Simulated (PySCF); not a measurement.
# lithium hydroxide (LiHO): electronic excitations at several levels of theory

How much do the electronic excitations of lithium hydroxide (LiHO) (`[Li][OH]`) depend on the level of theory, and what does each level cost?

Programs: PySCF 2.14.0, with density-fitted response routines of our own. Each step states its level of theory. These are calculated values for one molecule in the gas phase, unless marked as measured. Atoms count from 0, in the outputs and in this text.

**What was measured.**

NIST CCCBDB Release 22 (SRD 101), experimental dipoles reports, for the gas: dipole moment 4.755 D.

How close the calculation comes is told below.

## Step 1: The starting structure

3 atoms, charge 0, multiplicity 1; geometry from: GFN2-xTB.

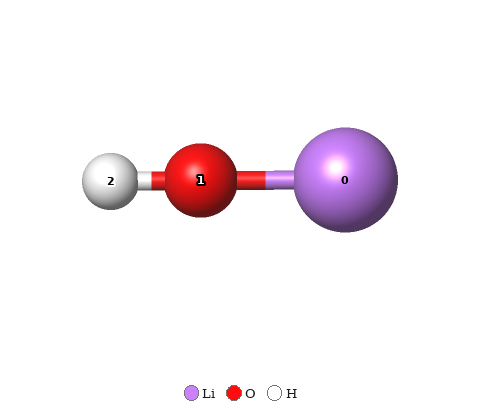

The starting geometry (lithium purple, oxygen red, hydrogen white), atoms numbered.

## Step 2: Relaxing the molecule at PBE0-D3(BJ)/def2-SVP

Job settings and geometry (Å):

```
{"job": {"xc": "PBE0", "basis": "def2-SVP", "d3": "d3bj", "grid": 1, "kind": "geom"}, "charge": 0, "multiplicity": 1}
Li     1.334750     0.117860    -0.013090
O     -0.183560    -0.016180    -0.007780
H     -1.128230    -0.106760    -0.004240
```

Output:

```text
step   0  E = -83.20330212  max force = 0.011501
step   1  E = -83.20359475  max force = 0.003038
step   2  E = -83.20361502  max force = 0.000204
step   3  E = -83.20361568  max force = 0.000154
optimisation converged
```

Wall time 1.1 s (1 thread, shared host).

The steps of the relaxation:

```csv
step,energy from step 0 (eV),largest force component (eV/Å)
0,0.0000,0.5914
1,-0.0080,0.1562
2,-0.0085,0.0105
3,-0.0085,0.0079
```

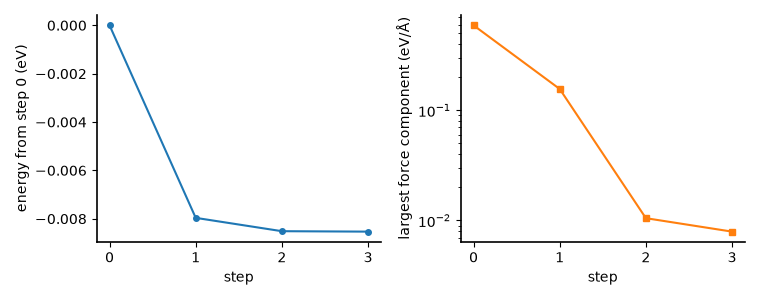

Energy and force, step by step.

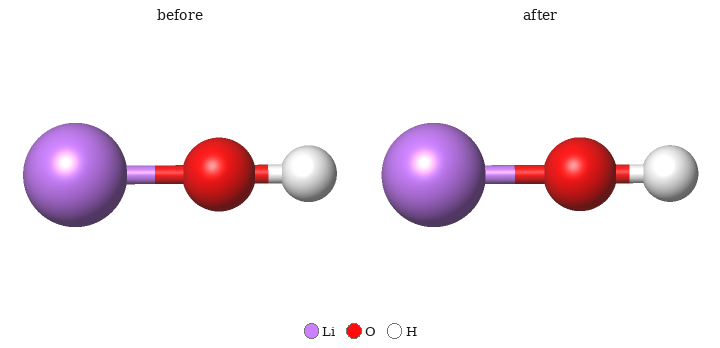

The geometry before (left) and after (right).

Close pairs (by a distance rule), those that changed most:

```csv
bond,before (Å),after (Å),change (Å)
Li0–O1,1.524,1.552,+0.028
O1–H2,0.949,0.953,+0.004
```

The end geometry stands in the next job.

```csv
at the end point,value
point group (found at 0.08 Å tolerance),C∞v
"rotational constants (GHz, main isotopes)","36.855, 36.855"
dipole moment (D),3.60
```

## Step 3: Ultraviolet spectrum: HF/def2-SVPD

Job settings and geometry (Å):

```
{"job": {"kind": "uv", "xc": "HF", "basis": "def2-SVPD", "ip": true}, "charge": 0, "multiplicity": 1}
Li     1.354262     0.122448    -0.014219
O     -0.191417    -0.019423    -0.007130
H     -1.139884    -0.108105    -0.003761
```

Level: TDDFT HF/def2-SVPD, vertical, gas phase, core orbitals frozen in the response.

Output:

```text
final grid: 27432 points
cycle   1  E = -82.7637222978  dE = -2.314e-01  |g| = 6.967e-01  |ddm| = 1.250e+00
cycle   2  E = -82.8057158149  dE = -4.199e-02  |g| = 5.520e-01  |ddm| = 7.513e-01
cycle   3  E = -82.8628185376  dE = -5.710e-02  |g| = 1.909e-02  |ddm| = 3.024e-01
cycle   4  E = -82.8629765759  dE = -1.580e-04  |g| = 5.134e-03  |ddm| = 2.058e-02
cycle   5  E = -82.8629889566  dE = -1.238e-05  |g| = 9.896e-04  |ddm| = 6.026e-03
cycle   6  E = -82.8629895261  dE = -5.695e-07  |g| = 1.851e-04  |ddm| = 1.733e-03
cycle   7  E = -82.8629895498  dE = -2.366e-08  |g| = 4.472e-05  |ddm| = 3.417e-04
cycle   8  E = -82.8629895508  dE = -1.044e-09  |g| = 6.728e-06  |ddm| = 6.944e-05
cycle   9  E = -82.8629895508  dE = -3.779e-11  |g| = 1.018e-06  |ddm| = 1.650e-05
converged SCF energy = -82.8629895508

Static polarisability (au): isotropic 12.959, principal 12.340 12.340 14.196

Singlet excitations
state   eV       nm        f      main configurations
  1   6.2076    199.7   0.04342   H->L 0.77, H->L+4 0.17
  2   6.2076    199.7   0.04342   H-1->L 0.77, H-1->L+4 0.17
  3   7.4695    166.0   0.00000   H->L+1 0.40, H-1->L+2 0.40
  4   7.5157    165.0   0.00000   H-1->L+1 0.41, H->L+2 0.41
  5   7.5157    165.0   0.00000   H-1->L+2 0.41, H->L+1 0.41
  6   7.5697    163.8   0.04255   H->L+3 0.66, H->L+5 0.25
  7   7.5697    163.8   0.04255   H-1->L+3 0.66, H-1->L+5 0.25
  8   8.1872    151.4   0.05242   H->L+2 0.48, H-1->L+1 0.48
  9   9.3129    133.1   0.00710   H->L+4 0.79, H->L 0.17
 10   9.3129    133.1   0.00710   H-1->L+4 0.79, H-1->L 0.17

Triplet excitations (Tamm-Dancoff, eV): 6.0009 6.0009 6.9127 7.2734
Vertical ionisation energy (delta-SCF) = 7.5241 eV
```

Run time: 0.2 s. Hardware: 1 thread, shared host.

The orbitals next to the gap, with their largest atomic shares:

```csv
orbital,eV,atoms
HOMO−3,-31.49,"O1 69 %, H2 24 %, Li0 6 %"
HOMO−2,-15.17,"O1 74 %, H2 20 %, Li0 6 %"
HOMO−1,-10.45,"O1 88 %, H2 8 %"
HOMO,-10.45,"O1 88 %, H2 8 %"
LUMO,0.09,Li0 98 %
LUMO+1,1.44,Li0 98 %
LUMO+2,1.44,Li0 98 %
```

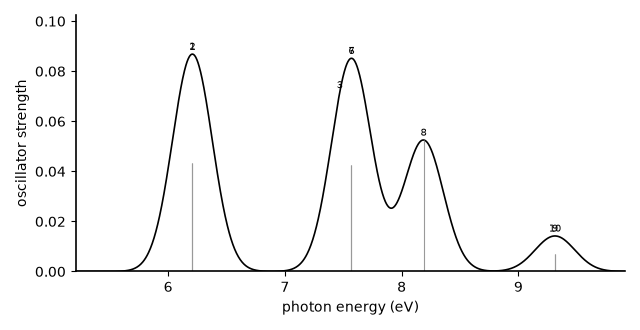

Absorption spectrum from the 10 singlet states computed; above the last one it falls off for lack of states. Lines are broadened to a width of 0.40 eV (Gaussian).

Ground-state properties from the same run:

```csv
property,computed,measured
dipole moment (D),4.57,4.75
polarisability (Å³),1.92,–
HOMO–LUMO gap (eV),10.53,–
−ε(HOMO) (eV),10.45,–
```

Measured: gas; NIST CCCBDB Release 22 (SRD 101), experimental dipoles.

## Step 4: Excited states and response: LDA/def2-SVPD

Job settings and geometry (Å):

```
{"job": {"kind": "uv", "xc": "LDA", "basis": "def2-SVPD", "ip": true}, "charge": 0, "multiplicity": 1}
Li     1.354262     0.122448    -0.014219
O     -0.191417    -0.019423    -0.007130
H     -1.139884    -0.108105    -0.003761
```

Level: TDDFT LDA/def2-SVPD, vertical, gas phase, core orbitals frozen in the response.

Output:

```text
coarse grid: 2784 points
cycle   1  E = -82.4047060175  dE =  9.440e-02  |g| = 1.035e+00  |ddm| = 1.343e+00
cycle   2  E = -78.1389231662  dE =  4.266e+00  |g| = 3.036e+00  |ddm| = 3.909e+00
cycle   3  E = -82.5855824232  dE = -4.447e+00  |g| = 3.795e-01  |ddm| = 3.785e+00
cycle   4  E = -82.6244288027  dE = -3.885e-02  |g| = 1.168e-01  |ddm| = 3.748e-01
cycle   5  E = -82.6275953048  dE = -3.167e-03  |g| = 1.540e-02  |ddm| = 1.018e-01
cycle   6  E = -82.6276479890  dE = -5.268e-05  |g| = 2.047e-03  |ddm| = 1.685e-02
cycle   7  E = -82.6276488513  dE = -8.622e-07  |g| = 3.687e-04  |ddm| = 1.720e-03
final grid: 27432 points
cycle   8  E = -82.6457022261  dE = -7.877e-05  |g| = 8.783e-03  |ddm| = 3.349e-02
cycle   9  E = -82.6456449179  dE =  5.731e-05  |g| = 1.912e-02  |ddm| = 1.600e-02
cycle  10  E = -82.6457147755  dE = -6.986e-05  |g| = 2.642e-03  |ddm| = 1.141e-02
cycle  11  E = -82.6457161584  dE = -1.383e-06  |g| = 1.816e-04  |ddm| = 1.456e-03
cycle  12  E = -82.6457161682  dE = -9.836e-09  |g| = 2.124e-05  |ddm| = 1.819e-04
cycle  13  E = -82.6457161683  dE = -1.347e-10  |g| = 1.723e-06  |ddm| = 1.845e-05
converged SCF energy = -82.6457161683

Static polarisability (au): isotropic 18.881, principal 17.918 17.918 20.806

Singlet excitations
state   eV       nm        f      main configurations
  1   3.7903    327.1   0.02783   H->L 0.90, H-1->L 0.10
  2   3.7903    327.1   0.02783   H-1->L 0.90, H->L 0.10
  3   5.4514    227.4   0.00000   H->L+2 0.48, H-1->L+1 0.48
  4   5.4515    227.4   0.00000   H->L+1 0.48, H-1->L+2 0.48
  5   5.5109    225.0   0.00000   H-1->L+2 0.32, H->L+1 0.32, H-1->L+1 0.18
  6   5.5622    222.9   0.05335   H->L+3 0.85, H-1->L+3 0.14
  7   5.5624    222.9   0.05335   H-1->L+3 0.85, H->L+3 0.14
  8   5.8735    211.1   0.05078   H-1->L+1 0.30, H->L+2 0.30, H-1->L+2 0.17
  9   6.5108    190.4   0.00460   H->L+4 0.95
 10   6.5108    190.4   0.00460   H-1->L+4 0.95

Triplet excitations (Tamm-Dancoff, eV): 3.7944 3.7945 5.2707 5.4005
Vertical ionisation energy (delta-SCF) = 9.9843 eV
Vertical electron affinity (delta-SCF) = 0.1330 eV
```

It took 1.2 s on 1 thread, shared host.

Key values: HOMO -5.08 eV, LUMO -1.21 eV; lowest singlet 3.79 eV.

## Step 5: Ultraviolet spectrum: PBE/def2-SVPD

Job settings and geometry (Å):

```
{"job": {"kind": "uv", "xc": "PBE", "basis": "def2-SVPD", "ip": true}, "charge": 0, "multiplicity": 1}
Li     1.354262     0.122448    -0.014219
O     -0.191417    -0.019423    -0.007130
H     -1.139884    -0.108105    -0.003761
```

Level: TDDFT PBE/def2-SVPD, vertical, gas phase, core orbitals frozen in the response.

Output:

```text
coarse grid: 2784 points
cycle   1  E = -82.9698418870  dE =  1.089e-01  |g| = 1.044e+00  |ddm| = 1.324e+00
cycle   2  E = -78.5837639971  dE =  4.386e+00  |g| = 3.009e+00  |ddm| = 3.701e+00
cycle   3  E = -83.1495810641  dE = -4.566e+00  |g| = 4.193e-01  |ddm| = 3.583e+00
cycle   4  E = -83.1951176917  dE = -4.554e-02  |g| = 1.217e-01  |ddm| = 3.729e-01
cycle   5  E = -83.1985601241  dE = -3.442e-03  |g| = 1.210e-02  |ddm| = 1.033e-01
cycle   6  E = -83.1985969661  dE = -3.684e-05  |g| = 5.046e-04  |ddm| = 1.434e-02
cycle   7  E = -83.1985970368  dE = -7.069e-08  |g| = 2.447e-05  |ddm| = 9.571e-04
final grid: 27432 points
cycle   8  E = -83.2211348027  dE = -5.664e-05  |g| = 1.635e-02  |ddm| = 3.601e-02
cycle   9  E = -83.2208444459  dE =  2.904e-04  |g| = 4.119e-02  |ddm| = 3.149e-02
cycle  10  E = -83.2211846491  dE = -3.402e-04  |g| = 2.105e-03  |ddm| = 2.287e-02
cycle  11  E = -83.2211855601  dE = -9.110e-07  |g| = 2.096e-04  |ddm| = 1.299e-03
cycle  12  E = -83.2211855727  dE = -1.257e-08  |g| = 2.229e-05  |ddm| = 1.981e-04
cycle  13  E = -83.2211855728  dE = -1.444e-10  |g| = 3.098e-06  |ddm| = 1.951e-05
converged SCF energy = -83.2211855728

Static polarisability (au): isotropic 19.186, principal 18.358 18.359 20.842

Singlet excitations
state   eV       nm        f      main configurations
  1   3.5153    352.7   0.02448   H->L 0.99
  2   3.5154    352.7   0.02448   H-1->L 0.99
  3   5.2245    237.3   0.00000   H->L+2 0.50, H-1->L+1 0.50
  4   5.2245    237.3   0.00000   H->L+1 0.50, H-1->L+2 0.50
  5   5.2686    235.3   0.00000   H-1->L+2 0.49, H->L+1 0.48
  6   5.3676    231.0   0.05270   H->L+3 0.99
  7   5.3677    231.0   0.05269   H-1->L+3 0.99
  8   5.6672    218.8   0.04783   H-1->L+1 0.46, H->L+2 0.46
  9   6.2693    197.8   0.00422   H->L+4 1.00
 10   6.2693    197.8   0.00422   H-1->L+4 1.00

Triplet excitations (Tamm-Dancoff, eV): 3.4366 3.4366 4.9385 5.0781
Vertical ionisation energy (delta-SCF) = 9.5765 eV
Vertical electron affinity (delta-SCF) = 0.1682 eV
```

Wall time 1.9 s (1 thread, shared host).

In short: HOMO -4.89 eV, LUMO -1.34 eV; lowest singlet 3.52 eV.

## Step 6: TDDFT and polarisability: B3LYP/def2-SVPD

Job settings and geometry (Å):

```
{"job": {"kind": "uv", "xc": "B3LYP", "basis": "def2-SVPD", "ip": true}, "charge": 0, "multiplicity": 1}
Li     1.354262     0.122448    -0.014219
O     -0.191417    -0.019423    -0.007130
H     -1.139884    -0.108105    -0.003761
```

Level: TDDFT B3LYP/def2-SVPD, vertical, gas phase, core orbitals frozen in the response.

Output:

```text
coarse grid: 2784 points
cycle   1  E = -83.1171412624  dE =  3.747e-02  |g| = 9.792e-01  |ddm| = 1.302e+00
cycle   2  E = -80.0438648982  dE =  3.073e+00  |g| = 2.814e+00  |ddm| = 3.754e+00
cycle   3  E = -83.2912074296  dE = -3.247e+00  |g| = 2.936e-01  |ddm| = 3.608e+00
cycle   4  E = -83.3157460586  dE = -2.454e-02  |g| = 6.766e-02  |ddm| = 2.748e-01
cycle   5  E = -83.3167260237  dE = -9.800e-04  |g| = 9.293e-03  |ddm| = 6.219e-02
cycle   6  E = -83.3167422465  dE = -1.622e-05  |g| = 2.537e-03  |ddm| = 1.018e-02
cycle   7  E = -83.3167435080  dE = -1.261e-06  |g| = 4.875e-04  |ddm| = 1.597e-03
final grid: 27432 points
cycle   8  E = -83.3350694174  dE = -5.246e-05  |g| = 7.395e-03  |ddm| = 2.464e-02
cycle   9  E = -83.3350413729  dE =  2.804e-05  |g| = 1.406e-02  |ddm| = 1.177e-02
cycle  10  E = -83.3350795581  dE = -3.819e-05  |g| = 7.106e-04  |ddm| = 7.808e-03
cycle  11  E = -83.3350796564  dE = -9.836e-08  |g| = 1.014e-04  |ddm| = 4.539e-04
cycle  12  E = -83.3350796588  dE = -2.394e-09  |g| = 9.937e-06  |ddm| = 8.103e-05
cycle  13  E = -83.3350796589  dE = -3.185e-11  |g| = 1.253e-06  |ddm| = 1.045e-05
converged SCF energy = -83.3350796589

Static polarisability (au): isotropic 17.215, principal 16.326 16.326 18.992

Singlet excitations
state   eV       nm        f      main configurations
  1   4.0960    302.7   0.02711   H-1->L 0.97
  2   4.0963    302.7   0.02712   H->L 0.97
  3   5.7506    215.6   0.00000   H->L+2 0.49, H-1->L+1 0.49
  4   5.7506    215.6   0.00000   H->L+1 0.49, H-1->L+2 0.49
  5   5.7946    214.0   0.00000   H-1->L+2 0.49, H->L+1 0.49
  6   5.8797    210.9   0.05280   H-1->L+3 0.92
  7   5.8798    210.9   0.05278   H->L+3 0.92
  8   6.2861    197.2   0.05076   H-1->L+1 0.49, H->L+2 0.49
  9   6.9298    178.9   0.00428   H->L+4 0.99
 10   6.9299    178.9   0.00428   H-1->L+4 0.99

Triplet excitations (Tamm-Dancoff, eV): 4.0766 4.0769 5.5989 5.6540
Vertical ionisation energy (delta-SCF) = 9.4990 eV
```

Wall time 1.2 s (1 thread, shared host).

In short: HOMO -6.21 eV, LUMO -1.14 eV; lowest singlet 4.10 eV.

## Step 7: Excited states and response: PBE0/def2-SVPD

Job settings and geometry (Å):

```
{"job": {"kind": "uv", "xc": "PBE0", "basis": "def2-SVPD", "ip": true}, "charge": 0, "multiplicity": 1}
Li     1.354262     0.122448    -0.014219
O     -0.191417    -0.019423    -0.007130
H     -1.139884    -0.108105    -0.003761
```

Level: TDDFT PBE0/def2-SVPD, vertical, gas phase, core orbitals frozen in the response.

Output:

```text
coarse grid: 2784 points
cycle   1  E = -83.0234054726  dE =  4.850e-03  |g| = 9.332e-01  |ddm| = 1.293e+00
cycle   2  E = -80.4801714713  dE =  2.543e+00  |g| = 2.602e+00  |ddm| = 3.688e+00
cycle   3  E = -83.1797313548  dE = -2.700e+00  |g| = 2.978e-01  |ddm| = 3.556e+00
cycle   4  E = -83.2036334183  dE = -2.390e-02  |g| = 6.277e-02  |ddm| = 2.469e-01
cycle   5  E = -83.2044963993  dE = -8.630e-04  |g| = 8.472e-03  |ddm| = 6.112e-02
cycle   6  E = -83.2045094126  dE = -1.301e-05  |g| = 2.765e-03  |ddm| = 8.237e-03
cycle   7  E = -83.2045109016  dE = -1.489e-06  |g| = 5.102e-04  |ddm| = 1.701e-03
final grid: 27432 points
cycle   8  E = -83.2215424221  dE = -4.330e-05  |g| = 1.082e-02  |ddm| = 2.698e-02
cycle   9  E = -83.2214910153  dE =  5.141e-05  |g| = 1.955e-02  |ddm| = 1.654e-02
cycle  10  E = -83.2215652097  dE = -7.419e-05  |g| = 3.946e-04  |ddm| = 1.058e-02
cycle  11  E = -83.2215652412  dE = -3.145e-08  |g| = 1.054e-04  |ddm| = 3.310e-04
cycle  12  E = -83.2215652436  dE = -2.360e-09  |g| = 1.053e-05  |ddm| = 8.113e-05
cycle  13  E = -83.2215652436  dE = -3.365e-11  |g| = 9.719e-07  |ddm| = 1.104e-05
converged SCF energy = -83.2215652436

Static polarisability (au): isotropic 16.577, principal 15.793 15.793 18.143

Singlet excitations
state   eV       nm        f      main configurations
  1   4.3603    284.3   0.02876   H->L 0.98
  2   4.3603    284.3   0.02876   H-1->L 0.98
  3   5.9706    207.7   0.00000   H->L+2 0.48, H-1->L+1 0.48
  4   5.9706    207.7   0.00000   H->L+1 0.48, H-1->L+2 0.48
  5   5.9971    206.7   0.00000   H-1->L+2 0.47, H->L+1 0.47
  6   6.0866    203.7   0.05199   H->L+3 0.95
  7   6.0867    203.7   0.05198   H-1->L+3 0.95
  8   6.4541    192.1   0.04798   H-1->L+1 0.47, H->L+2 0.47
  9   7.1904    172.4   0.00487   H->L+4 0.98
 10   7.1904    172.4   0.00487   H-1->L+4 0.98

Triplet excitations (Tamm-Dancoff, eV): 4.2676 4.2676 5.6432 5.8084
Vertical ionisation energy (delta-SCF) = 9.2922 eV
```

Wall time 1.2 s (1 thread, shared host).

Key values: HOMO -6.40 eV, LUMO -0.85 eV; lowest singlet 4.36 eV.

## Step 8: Ultraviolet spectrum: BHandHLYP/def2-SVPD

Job settings and geometry (Å):

```
{"job": {"kind": "uv", "xc": "BHandHLYP", "basis": "def2-SVPD", "ip": true}, "charge": 0, "multiplicity": 1}
Li     1.354262     0.122448    -0.014219
O     -0.191417    -0.019423    -0.007130
H     -1.139884    -0.108105    -0.003761
```

Level: TDDFT BHandHLYP/def2-SVPD, vertical, gas phase, core orbitals frozen in the response.

Output:

```text
coarse grid: 2784 points
cycle   1  E = -83.1183536570  dE = -7.491e-02  |g| = 8.593e-01  |ddm| = 1.273e+00
cycle   2  E = -82.8451900721  dE =  2.732e-01  |g| = 1.417e+00  |ddm| = 1.284e+00
cycle   3  E = -83.2704373218  dE = -4.252e-01  |g| = 5.842e-02  |ddm| = 7.779e-01
cycle   4  E = -83.2712539060  dE = -8.166e-04  |g| = 8.811e-03  |ddm| = 5.138e-02
cycle   5  E = -83.2712691823  dE = -1.528e-05  |g| = 9.774e-04  |ddm| = 8.546e-03
cycle   6  E = -83.2712694906  dE = -3.083e-07  |g| = 6.597e-05  |ddm| = 1.255e-03
final grid: 27432 points
cycle   7  E = -83.2829745489  dE = -2.311e-05  |g| = 3.032e-03  |ddm| = 1.486e-02
cycle   8  E = -83.2829739817  dE =  5.672e-07  |g| = 3.745e-03  |ddm| = 3.667e-03
cycle   9  E = -83.2829765871  dE = -2.605e-06  |g| = 2.669e-04  |ddm| = 2.163e-03
cycle  10  E = -83.2829766152  dE = -2.804e-08  |g| = 7.352e-05  |ddm| = 3.252e-04
cycle  11  E = -83.2829766167  dE = -1.584e-09  |g| = 7.996e-06  |ddm| = 8.130e-05
cycle  12  E = -83.2829766168  dE = -4.053e-11  |g| = 9.458e-07  |ddm| = 1.501e-05
converged SCF energy = -83.2829766168

Static polarisability (au): isotropic 14.987, principal 14.177 14.178 16.606

Singlet excitations
state   eV       nm        f      main configurations
  1   4.9820    248.9   0.03214   H-1->L 0.95
  2   4.9839    248.8   0.03217   H->L 0.94
  3   6.5496    189.3   0.00001   H-1->L+2 0.37, H->L+1 0.35, H-1->L+1 0.12
  4   6.5537    189.2   0.00000   H-1->L+1 0.41, H->L+2 0.41
  5   6.5560    189.1   0.00000   H->L+2 0.36, H-1->L+1 0.35, H->L+1 0.11
  6   6.6291    187.0   0.05032   H-1->L+3 0.89, H-1->L+5 0.09
  7   6.6295    187.0   0.05042   H->L+3 0.89, H->L+5 0.09
  8   7.1542    173.3   0.05307   H->L+1 0.45, H-1->L+2 0.42
  9   7.9439    156.1   0.00482   H-1->L+4 0.95
 10   7.9616    155.7   0.00467   H->L+4 0.95

Triplet excitations (Tamm-Dancoff, eV): 4.9354 4.9372 6.3248 6.4224
Vertical ionisation energy (delta-SCF) = 9.0242 eV
```

It took 1.2 s on 1 thread, shared host.

Key values: HOMO -7.96 eV, LUMO -0.65 eV; lowest singlet 4.98 eV.

## Step 9: Excited states and response: CAM-B3LYP/def2-SVPD

Job settings and geometry (Å):

```
{"job": {"kind": "uv", "xc": "CAM-B3LYP", "basis": "def2-SVPD", "ip": true}, "charge": 0, "multiplicity": 1}
Li     1.354262     0.122448    -0.014219
O     -0.191417    -0.019423    -0.007130
H     -1.139884    -0.108105    -0.003761
```

With the program's defaults for keys left out, this is: TDDFT CAM-B3LYP/def2-SVPD, vertical, gas phase, core orbitals frozen in the response.

Output:

```text
coarse grid: 2784 points
cycle   1  E = -83.0952867876  dE = -5.007e-02  |g| = 9.254e-01  |ddm| = 1.289e+00
cycle   2  E = -82.6518929332  dE =  4.434e-01  |g| = 1.714e+00  |ddm| = 1.414e+00
cycle   3  E = -83.2716032302  dE = -6.197e-01  |g| = 6.321e-02  |ddm| = 8.962e-01
cycle   4  E = -83.2726610409  dE = -1.058e-03  |g| = 1.311e-02  |ddm| = 6.717e-02
cycle   5  E = -83.2726935732  dE = -3.253e-05  |g| = 2.792e-03  |ddm| = 1.162e-02
cycle   6  E = -83.2726954506  dE = -1.877e-06  |g| = 2.985e-04  |ddm| = 3.100e-03
final grid: 27432 points
cycle   7  E = -83.2905933243  dE = -4.691e-05  |g| = 5.142e-03  |ddm| = 2.220e-02
cycle   8  E = -83.2905889514  dE =  4.373e-06  |g| = 7.286e-03  |ddm| = 6.460e-03
cycle   9  E = -83.2905986213  dE = -9.670e-06  |g| = 3.251e-04  |ddm| = 3.933e-03
cycle  10  E = -83.2905986610  dE = -3.972e-08  |g| = 1.089e-04  |ddm| = 3.895e-04
cycle  11  E = -83.2905986644  dE = -3.360e-09  |g| = 1.059e-05  |ddm| = 1.221e-04
cycle  12  E = -83.2905986645  dE = -7.725e-11  |g| = 1.396e-06  |ddm| = 2.029e-05
converged SCF energy = -83.2905986645

Static polarisability (au): isotropic 16.407, principal 15.566 15.567 18.089

Singlet excitations
state   eV       nm        f      main configurations
  1   4.5337    273.5   0.03275   H-1->L 0.92
  2   4.5361    273.3   0.03280   H->L 0.92
  3   6.1835    200.5   0.00000   H-1->L+1 0.47, H->L+2 0.46
  4   6.1911    200.3   0.00003   H-1->L+2 0.48, H->L+1 0.44
  5   6.1917    200.2   0.00000   H->L+2 0.46, H-1->L+1 0.45
  6   6.2207    199.3   0.05085   H-1->L+3 0.90, H-1->L+5 0.08
  7   6.2209    199.3   0.05088   H->L+3 0.90, H->L+5 0.08
  8   6.7570    183.5   0.05541   H->L+1 0.51, H-1->L+2 0.47
  9   7.5551    164.1   0.00442   H-1->L+4 0.92
 10   7.5807    163.6   0.00433   H->L+4 0.92

Triplet excitations (Tamm-Dancoff, eV): 4.4913 4.4935 5.9876 6.0643
Vertical ionisation energy (delta-SCF) = 9.4934 eV
Vertical electron affinity (delta-SCF) = 0.1125 eV
```

Run time: 2.2 s. Hardware: 1 thread, shared host.

Key values: HOMO -7.99 eV, LUMO -0.53 eV; lowest singlet 4.53 eV.

(Part 1 of 2 ends here.)
